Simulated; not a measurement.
**Al2O3 (R-3c): F_i (void), q = −1**

Wanted: the geometry of F_i (void) at charge −1 in Al2O3 (R-3c), and the states that it brings. We take a cell of 80 host atoms with 1 F put in.

Program: an electronic-structure code. Level of theory: plane-wave PAW DFT, PBEsol; relaxation and single points of a defect supercell at fixed charge in a uniform background. Results are calculated unless marked as measured.

**1. The starting structure**

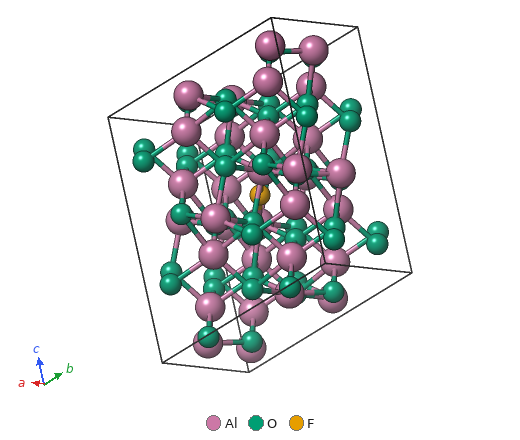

The starting structure, seen slightly off an axis (aluminium pink, oxygen teal, fluorine orange). Bonds to atoms that aren't drawn are left out.

The cell holds 81 atoms: 32 Al, 48 O and 1 F. Cell: a = 10.278 Å, b = 10.278 Å, c = 10.278 Å, α = 55.3°, β = 55.3°, γ = 55.3°. It derives from Al2O3 (space group R-3c). Nearest the centre at fractional (0.495, 0.496, 0.009): F81 at 0.00 Å, Al63 at 1.93 Å, Al12 at 1.93 Å, O47 at 1.93 Å, O10 at 1.93 Å, O59 at 1.98 Å, O28 at 1.98 Å, O75 at 2.04 Å. The cell carries charge −1.

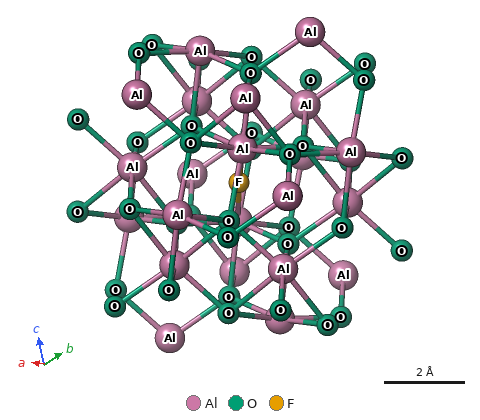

The atoms within 5 Å of the centre.

As a file:

```xyz
81
Lattice="4.7733 2.7559 8.6752 -4.7733 2.7559 8.6752 0.0000 -5.5117 8.6752" Properties=species:S:1:pos:R:3 pbc="T T T"
Al    0.0000    0.0000    8.4317
Al    0.0000    0.0000   11.0876
Al    0.0000    0.0000    1.9253
Al    0.0000    0.0000    4.5811
O     0.9268   -1.3779    5.4220
O     1.6567    0.1137    7.5908
O    -1.6567   -0.1137    5.4220
O     0.7299    1.4916    5.4220
O    -0.7299   -1.4916    7.5908
O    -0.9268    1.3779    7.5908
Al    0.0000   -2.7559   12.7694
Al    0.0000   -2.7559   15.4252
Al    0.0000   -2.7559    6.2629
Al    0.0000   -2.7559    8.9188
O     0.9268   -4.1338    9.7597
O     1.6567   -2.6422   11.9285
O    -1.6567   -2.8696    9.7597
O     0.7299   -1.2642    9.7597
O    -0.7299   -4.2475   11.9285
O    -0.9268   -1.3779   11.9285
Al   -2.3867    1.3779   12.7694
Al   -2.3867    1.3779   15.4252
Al   -2.3867    1.3779    6.2629
Al   -2.3867    1.3779    8.9188
O    -1.4598    0.0000    9.7597
O    -0.7299    1.4916   11.9285
O    -4.0434    1.2642    9.7597
O    -1.6567    2.8696    9.7597
O    -3.1166   -0.1137   11.9285
O    -3.3135    2.7559   11.9285
Al   -2.3867   -1.3779   17.1070
Al   -2.3867   -1.3779   19.7628
Al   -2.3867   -1.3779   10.6005
Al   -2.3867   -1.3779   13.2564
O    -1.4598   -2.7559   14.0973
O    -0.7299   -1.2642   16.2661
O    -4.0434   -1.4916   14.0973
O    -1.6567    0.1137   14.0973
O    -3.1166   -2.8696   16.2661
O    -3.3135    0.0000   16.2661
Al    2.3867    1.3779   12.7694
Al    2.3867    1.3779   15.4252
Al    2.3867    1.3779    6.2629
Al    2.3867    1.3779    8.9188
O     3.3135    0.0000    9.7597
O     4.0434    1.4916   11.9285
O     0.7299    1.2642    9.7597
O     3.1166    2.8696    9.7597
O     1.6567   -0.1137   11.9285
O     1.4598    2.7559   11.9285
Al    2.3867   -1.3779   17.1070
Al    2.3867   -1.3779   19.7628
Al    2.3867   -1.3779   10.6005
Al    2.3867   -1.3779   13.2564
O     3.3135   -2.7559   14.0973
O     4.0434   -1.2642   16.2661
O     0.7299   -1.4916   14.0973
O     3.1166    0.1137   14.0973
O     1.6567   -2.8696   16.2661
O     1.4598    0.0000   16.2661
Al    0.0000    2.7559   17.1070
Al    0.0000    2.7559   19.7628
Al    0.0000    2.7559   10.6005
Al    0.0000    2.7559   13.2564
O     0.9268    1.3779   14.0973
O     1.6567    2.8696   16.2661
O    -1.6567    2.6422   14.0973
O     0.7299    4.2475   14.0973
O    -0.7299    1.2642   16.2661
O    -0.9268    4.1338   16.2661
Al    0.0000    0.0000   21.4446
Al    0.0000    0.0000   24.1004
Al    0.0000    0.0000   14.9382
Al    0.0000    0.0000   17.5940
O     0.9268   -1.3779   18.4349
O     1.6567    0.1137   20.6037
O    -1.6567   -0.1137   18.4349
O     0.7299    1.4916   18.4349
O    -0.7299   -1.4916   20.6037
O    -0.9268    1.3779   20.6037
F    -0.0052    2.6795    8.6753
```

Screening for the image-charge correction: ε∞ = (3.29, 3.29, 3.26), ε0 = (9.66, 9.66, 11.75), from a response run on this crystal (DFPT, PBEsol) at that run's own cell.

The cell's shortest repeat is 9.5 Å.

**2. Relaxation, PBEsol**

Each atom starts 0.05 Å or so off its site in a random direction. Forces are taken at one point at (¼, ¼, ¼). The cell holds 1 electron more than the neutral one, with a uniform background that keeps it neutral on the whole.

qm1.relax/input.yaml reads:

```yaml
crystal:
  lattice:
    - [2.38665266, 1.37793456, 4.33762254]
    - [-2.38665266, 1.37793456, 4.33762254]
    - [0.0, -2.75586912, 4.33762254]
  atoms:
    - { symbol: Al, position: [0.6479532, 0.6479532, 0.6479532] }
    - { symbol: Al, position: [0.8520468, 0.8520468, 0.8520468] }
    - { symbol: Al, position: [0.1479532, 0.1479532, 0.1479532] }
    - { symbol: Al, position: [0.3520468, 0.3520468, 0.3520468] }
    - { symbol: O, position: [0.44416831, 0.05583169, 0.75] }
    - { symbol: O, position: [0.94416831, 0.25, 0.55583169] }
    - { symbol: O, position: [0.05583169, 0.75, 0.44416831] }
    - { symbol: O, position: [0.75, 0.44416831, 0.05583169] }
    - { symbol: O, position: [0.25, 0.55583169, 0.94416831] }
    - { symbol: O, position: [0.55583169, 0.94416831, 0.25] }
  supercell: [2, 2, 2]
  defects:
    - { interstitial: { symbol: F, position: [0.494839, 0.495925, 0.009237] } }
total_charge: -1
basis:
  ecutwfc: 420
  xc_grid: 2
hamiltonian:
  xc: pbesol
  pseudopotentials: { kind: paw, paw: { folder: soft_1 }, xc_functional: pbe }
kpoints:
  mp_grid: { grid: [1, 1, 1], shift: [0.25, 0.25, 0.25] }
scf:
  occupations: { method: fixed }
  max_iter: 80
output:
  forces: true
  charged_corrections: { epsilon: [3.29, 3.29, 3.26], static_epsilon: [9.66, 9.66, 11.75] }
relax:
  f_tol: 0.02
  max_steps: 80
  random_displacement: { amplitude: 0.05, seed: 7267 }
checkpoint:
  write: "../qm1.relax.run"
  compress: false
  write_wavefunctions: true
  write_every: 100000
```

On the command line:

```
$ dft run input.yaml --threads 4 --pin off --max-ram 7536MiB --backend cpu --events-out ev --progress --plain --runs-dir out
```

Numbers of over 12 decimals in the logs are rounded to 6 here.

Log:

```text
[... repeated set-up lines and file paths are left out, and long positions are rounded to six places ...]
Engine: dft, aarch64-unknown-linux-gnu
Pseudopotentials: kind: paw
Pseudopotential: Al, paw, valence charge 3, recommended cutoff 420 eV (normal), soft_1/Al.paw
Pseudopotential: O, paw, valence charge 6, recommended cutoff 420 eV (normal), soft_1/O.paw
Pseudopotential: F, paw, valence charge 7, recommended cutoff 420 eV (normal), soft_1/F.paw
Functional definition: PBEsol
  exchange = pbesol_x
  correlation = pbesol_c
Crystal: 81 atoms, lattice volume = 684.717 Å³
Basis set: ecut = 420 eV, 13355 PW (Γ), exchange–correlation on 144×144×144 points (8 copies of the dense FFT grid, shifted against one another)
Bands: 277, of which v1, the nominal top of the filled ones, is band 196 counted from 1 (195 counted from 0)
Symmetry: 1 space group operations
k-points: 1
Non-local potential: Al, projectors of the file, l = 0: 2, l = 1: 2, l = 2: 1
Non-local potential: O, projectors of the file, l = 0: 2, l = 1: 2, l = 2: 1
Non-local potential: F, projectors of the file, l = 0: 2, l = 1: 2, l = 2: 1
PAW form: soft (Blöchl's): semilocal exchange-correlation on the pseudo side does not see the compensation charge
PAW frozen core: Al, regenerated for the run's functional, and the local potential with it (the file was generated under x = pbe(κ = 0.804, μ = 0.219515), c = pbe(β = 0.066725))
PAW frozen core: O, regenerated for the run's functional, and the local potential with it (the file was generated under x = pbe(κ = 0.804, μ = 0.219515), c = pbe(β = 0.066725))
PAW frozen core: F, regenerated for the run's functional, and the local potential with it (the file was generated under x = pbe(κ = 0.804, μ = 0.219515), c = pbe(β = 0.066725))
PAW one-centre angular grid: Al, 110 points (default); XC on 64 Gauss nodes
PAW one-centre angular grid: O, 110 points (default); XC on 64 Gauss nodes
PAW one-centre angular grid: F, 110 points (default); XC on 64 Gauss nodes
Initial density: superposition of atomic densities (chi_scale 0.1, normalization cell, long waves kept (reshape's long-wave potential 0.45 eV rms))
Initial wavefunctions: pseudopotential atomic-orbital guess
Functional: x = pbesol(κ = 0.804, μ = 0.123457), c = pbesol(β = 0.046)
SCF iter   1: F=—  HF=-44637.489465 eV  |F-HF|=—  |Δ(HF+E_count)|=         —  Δρ=1.18e-1  dr2=9.14e1  ethr=3.10e-3  ⟨swp⟩=4.0  Hψ=845  notcnv=0  defer=79
preconditioner: auto → Resta (q_TF=auto, 2.486 Å⁻¹)  ε∞=3.4  [insulator: Δε(μ)=0.443 eV  Ē_g=18.206 eV  n_scr=174 (ndim 8)  ℏωp=28.1 eV  f_vac=0.000  ε∞_Penn≈3.4]
SCF iter   2: F=—  HF=-44613.230897 eV  |F-HF|=—  |Δ(HF+E_count)|=    2.43e1  Δρ=4.26e-2  dr2=6.62e0  ethr=3.10e-3  ⟨swp⟩=3.0  Hψ=493  notcnv=0  defer=79
SCF iter   3: F=—  HF=-44611.792911 eV  |F-HF|=—  |Δ(HF+E_count)|=    1.44e0  Δρ=2.08e-2  dr2=1.70e0  ethr=1.69e-3  ⟨swp⟩=2.0  Hψ=483  notcnv=0  defer=79
SCF iter   4: F=—  HF=-44611.517559 eV  |F-HF|=—  |Δ(HF+E_count)|=   2.75e-1  Δρ=5.78e-3  dr2=1.32e-1  ethr=4.34e-4  ⟨swp⟩=2.0  Hψ=483  notcnv=0  defer=79
SCF iter   5: F=—  HF=-44611.486170 eV  |F-HF|=—  |Δ(HF+E_count)|=   3.14e-2  Δρ=1.07e-3  dr2=4.36e-3  ethr=3.37e-5  ⟨swp⟩=3.0  Hψ=486  notcnv=0  defer=79
SCF iter   6: F=—  HF=-44611.490023 eV  |F-HF|=—  |Δ(HF+E_count)|=   3.85e-3  Δρ=3.61e-4  dr2=6.85e-4  ethr=1.11e-6  ⟨swp⟩=2.0  Hψ=401  notcnv=0  defer=79
SCF iter   7: F=—  HF=-44611.489998 eV  |F-HF|=—  |Δ(HF+E_count)|=   2.47e-5  Δρ=1.48e-4  dr2=1.16e-4  ethr=1.75e-7  ⟨swp⟩=2.0  Hψ=399  notcnv=0  defer=79
SCF iter   8: F=-44611.489997 eV  HF=-44611.489998 eV  |F-HF|=7.04e-7  |Δ(HF+E_count)|=   6.63e-7  Δρ=3.45e-5  dr2=7.78e-6  ethr=2.55e-9  ⟨swp⟩=3.0  Hψ=902  notcnv=0
SCF 1 converged in 8 iterations: F = -44611.489997 eV  dr2 = 7.78e-6
  greatest PAW one-centre occupation: 0.942 electrons in one spin orbital (limit 2), on the F atom at site 80 (counted from 0), in its partial waves of l = 0
relax step   1: F+E_penalty+E_count = -44611.48999694 eV  Δ(F+E_penalty+E_count) = +0.000e0 eV  max|allowed force component| = 6.331e0 eV/Å  Δτ_max = 0.0000 Å  (8 SCF iters, dr2 threshold 1.00e-5 eV, accepted)
[... the SCF cycles and remarks between the steps are left out from here to the last step ...]
relax step   2: F+E_penalty+E_count = -44615.66710938 eV  Δ(F+E_penalty+E_count) = -4.177e0 eV  max|allowed force component| = 2.553e0 eV/Å  Δτ_max = 0.1631 Å  (6 SCF iters, dr2 threshold 1.00e-4 eV, accepted)
relax step   3: F+E_penalty+E_count = -44616.80001226 eV  Δ(F+E_penalty+E_count) = -1.133e0 eV  max|allowed force component| = 1.831e0 eV/Å  Δτ_max = 0.1623 Å  (6 SCF iters, dr2 threshold 1.00e-4 eV, accepted)
relax step   4: F+E_penalty+E_count = -44617.01959336 eV  Δ(F+E_penalty+E_count) = -2.196e-1 eV  max|allowed force component| = 2.041e-1 eV/Å  Δτ_max = 0.0736 Å  (5 SCF iters, dr2 threshold 1.00e-4 eV, accepted)
relax step   5: F+E_penalty+E_count = -44617.02565171 eV  Δ(F+E_penalty+E_count) = -6.058e-3 eV  max|allowed force component| = 6.478e-3 eV/Å  Δτ_max = 0.0149 Å  (5 SCF iters, dr2 threshold 2.60e-6 eV, accepted)
iter 1 solved again at ethr=1.48e-10 eV; its pass at ethr=3.10e-3 eV (dr2=5.80e-7 eV) is discarded
SCF iter   1: F=—  HF=-44617.025705 eV  |F-HF|=—  |Δ(HF+E_count)|=         —  Δρ=1.06e-5  dr2=5.79e-7  ethr=1.48e-10  ⟨swp⟩=1.0  Hψ=629  notcnv=0  defer=78
SCF iter   2: F=-44617.025652 eV  HF=-44617.025652 eV  |F-HF|=7.81e-9  |Δ(HF+E_count)|=   5.33e-5  Δρ=2.77e-6  dr2=4.87e-8  ethr=2.55e-11  ⟨swp⟩=3.0  Hψ=903  notcnv=0
SCF 6 converged in 2 iterations: F = -44617.025652 eV  dr2 = 4.87e-8
relax step   6: F+E_penalty+E_count = -44617.02565203 eV  Δ(F+E_penalty+E_count) = -3.205e-7 eV  max|allowed force component| = 6.466e-3 eV/Å  Δτ_max = 0.0000 Å  (2 SCF iters, accepted)
NSCF: frozen V_eff on 1 k-points
the band table was solved once a step of the walk had ended and its energy, with any forces and stress, was formed, with the checks that follow a solve (1429 applications of the Hamiltonian). They found nothing against the state; [...]
SCF converged after 2 iterations
Free energy (F): -44617.025652 eV
Harris-Foulkes:  -44617.025652 eV  (|F-HF|=7.81e-9)
Internal energy: -44617.025652 eV  (E = F + TS)
E sigma→0 (E₀):  -44617.025652 eV
Fermi energy:    8.311390 eV
--- Per-component energies (eV) ---
  E_band       = 509.699611
  E_kinetic    = 9323.068378
  E_local      = -16204.528950  (includes V_loc(G=0)·N_el)
  E_nonlocal   = 2920.800627
  E_hartree    = 6152.451162
  E_xc         = -4769.636247
  E_vxc        = -5530.476370  (∫ρ·V_xc dr)
  E_paw        = -22381.782393  (= ΣΔE_a)
  E_vpaw       = -2304.103380  (= ΣTr[D̂ρ^β])
  E_aug_tail   = 0.038843  (compensation charges beyond the density's cutoff)
  E_ewald      = -19659.785784
  E_core_change = 2.348713  (= ΣΔE_core)
  E_smearing   = -0.000000  (= −TS)
  E_closure    = 0.000000  (closes the sum)
  E_deformation_potential = -18.690140  (in the stress; not in F)
  Σ components = -44617.025652   (vs F -44617.025652, Δ=0.00e0)
--- Forces (eV/Å), atoms counted from 1 ---
  atom   1  Al    -0.00164821     0.00243170     0.00119580
  atom   2  Al     0.00212665     0.00095911     0.00446507
  [... 7 atoms left out ...]
  atom  10  O     -0.00045326    -0.00474029     0.00438639
  [... 1 atom left out ...]
  atom  12  Al     0.00026648    -0.00051381    -0.00494378
  [... 15 atoms left out ...]
  atom  28  O     -0.00510438    -0.00280087    -0.00466209
  [... 7 atoms left out ...]
  atom  36  O     -0.00398839     0.00481405     0.00307878
  [... 10 atoms left out ...]
  atom  47  O      0.00362326    -0.00377872    -0.00610533
  [... 11 atoms left out ...]
  atom  59  O      0.00487405     0.00041225     0.00446855
  [... 3 atoms left out ...]
  atom  63  Al    -0.00023834    -0.00012144     0.00544403
  [... 11 atoms left out ...]
  atom  75  O      0.00162936     0.00598585    -0.00467095
  [... 5 atoms left out ...]
  atom  81  F     -0.00102458     0.00145286    -0.00000717
  max |Σ_I F_I| component: 8.62e-6 eV/Å
--- Charged-cell corrections in eV (Makov–Payne, q = -1.000 e, ε = [9.660, 9.660, 11.750]) ---
  F (periodic)     = -44617.025652  (uncorrected; the corrections below are reported, never added to it)
  E_corr1          = +0.228800  (monopole, q²α_M/2ε̄L, of the cell on which ε is isotropic)
  F Makov-Payne    = -44616.796852  (F + E_corr1; no measured alignment; for a localised charge, not one spread in a band: unchecked)
  no potential alignment in this run, which stands beside a crystal: run the host's input off dft write-host-input, and read the two finished runs by dft place-levels (neither reads a slab, a wire or a sheet, whose cell leaves a vacuum)
--- Band table (eV) ---
  k-point 0: bands = ["-14.1894", "-11.4127", "-10.9059", "-10.4922", [... 269 left out ...] "20.6986", "20.8002", "20.8002", "20.8338"]
--- Relaxed structure (6 steps of the walk, 6 accepted, 0 SCFs on fresh bases) ---
  F+E_penalty+E_count = -44617.02565203 eV   max|allowed force component| = 6.466e-3 eV/Å
  atoms:
    - { symbol: Al, position: [0.322760, 0.322753, 0.327447] }
    - { symbol: Al, position: [0.428001, 0.423946, 0.428374] }
    [... 7 atoms left out ...]
    - { symbol: O, position: [0.256092, 0.464905, 0.140872] }
    [... 1 atom left out ...]
    - { symbol: Al, position: [0.430317, 0.430539, 0.930753] }
    [... 15 atoms left out ...]
    - { symbol: O, position: [0.358881, 0.743374, 0.035019] }
    [... 7 atoms left out ...]
    - { symbol: O, position: [0.464693, 0.640633, 0.756606] }
    [... 10 atoms left out ...]
    - { symbol: O, position: [0.534658, 0.359062, 0.243628] }
    [... 11 atoms left out ...]
    - { symbol: O, position: [0.640461, 0.256341, 0.965060] }
    [... 3 atoms left out ...]
    - { symbol: Al, position: [0.568965, 0.569184, 0.069411] }
    [... 11 atoms left out ...]
    - { symbol: O, position: [0.743134, 0.534846, 0.859301] }
    [... 5 atoms left out ...]
    - { symbol: F, position: [0.499634, 0.499766, 0.000186] }
```

Elapsed: 52 s, on 4 threads of Arm Neoverse V1, shared host; peak memory 1.4 GiB.

The steps of the relaxation:

```
step  energy less that of the first step (eV)  largest force component (eV/Å)
   1                                   0.0000                          6.3306
   2                                  -4.1771                          2.5529
   3                                  -5.3100                          1.8310
   4                                  -5.5296                          0.2041
   5                                  -5.5357                          0.0065
   6                                  -5.5357                          0.0065
```

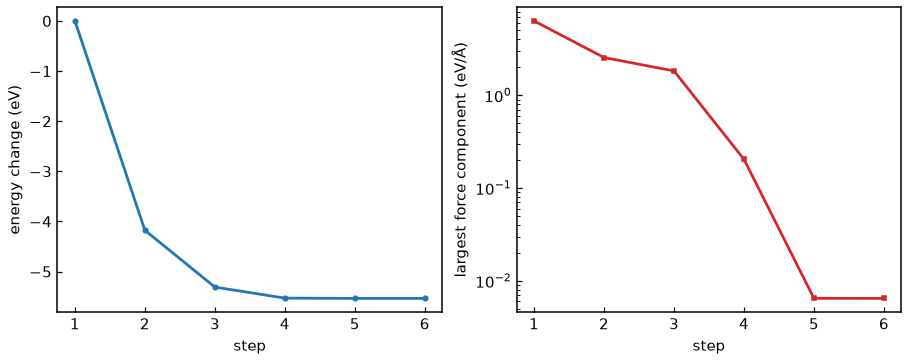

Energy and largest force along the relaxation.

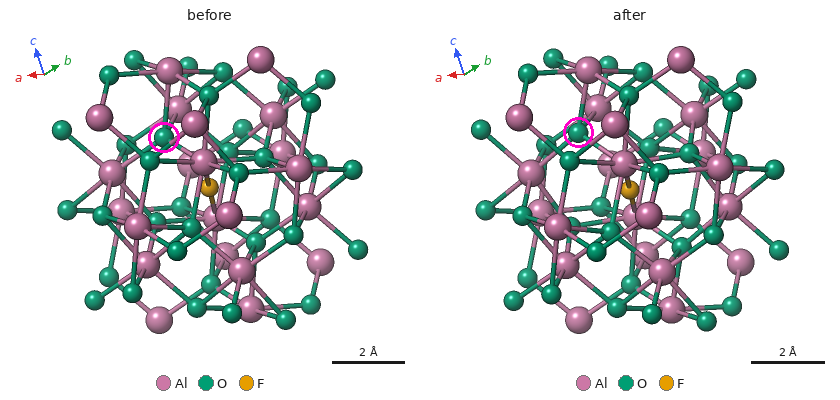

Before and after: the atoms that start within 5 Å of the centre. O47, which moves most, is ringed if it is among them.

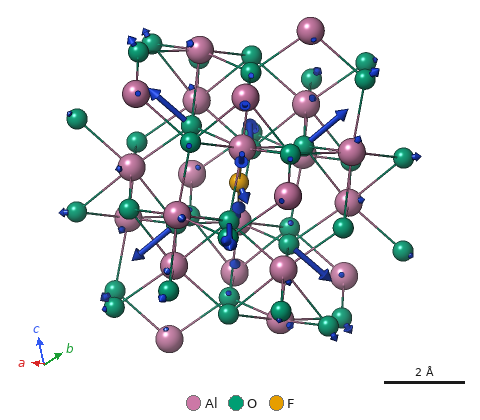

Displacements in the relaxation from the typed sites near the centre, exaggerated, the mean shift taken out; the longest in the cell stands for 0.21 Å.

The atoms that moved most (Å, from the sites as typed, ahead of the random displacement, the mean shift of all atoms taken out):

```
atom      dx      dy      dz  length
 O47   0.109  -0.143   0.111   0.211
 O10  -0.069  -0.167  -0.110   0.211
 O59   0.178   0.023  -0.110   0.211
 O28  -0.178  -0.024   0.110   0.210
 O75   0.068   0.164   0.110   0.209
 O36  -0.109   0.141  -0.110   0.209
Al63   0.000  -0.001  -0.121   0.121
Al12   0.000  -0.001   0.121   0.121
```

The largest force component ends at 0.0065 eV/Å, within the tolerance of 0.02 eV/Å. The energy fell by 5.54 eV, counted from the randomly displaced start.

Neighbours of F81 at the end:

```
atom  distance (Å)
Al63         1.804
Al12         1.804
 O47         2.191
 O10         2.191
 O59         2.191
 O28         2.191
 O75         2.191
 O36         2.191
```

[end of part 1 of 2]

[Logs are printed without paths, hosts, clocks, repeated set-up lines and the standing remarks that a program may print on its own settings, such as how far it seeks lower states.]

[Hosts, paths, dates, database ids (printed as entryN), source tags and the programs' standing remarks are cut or masked in the printed files.]

[A defect's name tells the site on which it was built; relaxed atoms can leave that site.]

[For some hosts the program warned that the k-mesh of the response run may be too coarse for force constants and the static dielectric constant; such warnings are not shown here.]
